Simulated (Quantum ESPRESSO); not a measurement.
# X-ray absorption near the O K edge of IrO₂

IrO₂ (space group P4₂/mnm, No. 136); a = 4.505 Å and c = 3.159 Å. The nearest neighbours of the O atom in question are three Ir at 1.96 to 2.00 Å. The O K edge was computed with PBE in Quantum ESPRESSO's XSpectra, from dipole transitions into the empty bands. One of the 24 atoms of the repeated cell carries a core hole, and the excited electron sits in the lowest empty state. The lines are broadened by a Lorentzian of 0.4 eV half width that widens to 1.75 eV at 25 eV.

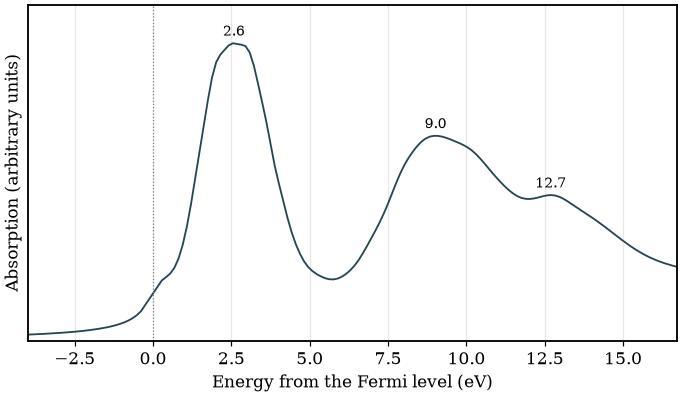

The curve peaks 2.6 eV above the Fermi level; further maxima stand at 9.0 eV and 12.7 eV (69 % and 49 % of its height). It climbs through half its greatest height at 1.3 eV. The holes repeat every 6.4 Å, close enough that they may still act on each other. At the upper end the intensity may be too low, as the partial waves used there are incomplete.

Wall times of the underlying runs (PBE, IrO2, cutoff 50 Ry), all on 4 MPI ranks of Arm Neoverse V1, shared host:

| program | run | atoms | k-mesh | core hole | wall time |
| --- | --- | --- | --- | --- | --- |
| Quantum ESPRESSO's pw.x | SCF | 6 | 6×6×8 | – | 40 s |
| Quantum ESPRESSO's pw.x | SCF | 24 | 5×5×5 | XCH | 10 min |
| Quantum ESPRESSO's xspectra.x | absorption spectrum | 24 | 5×5×5 | XCH | 12 min |

Each time is that of one step. Some steps read the files of earlier runs, which need not all be listed here.

[This study's Quantum ESPRESSO runs used version 7.5.]
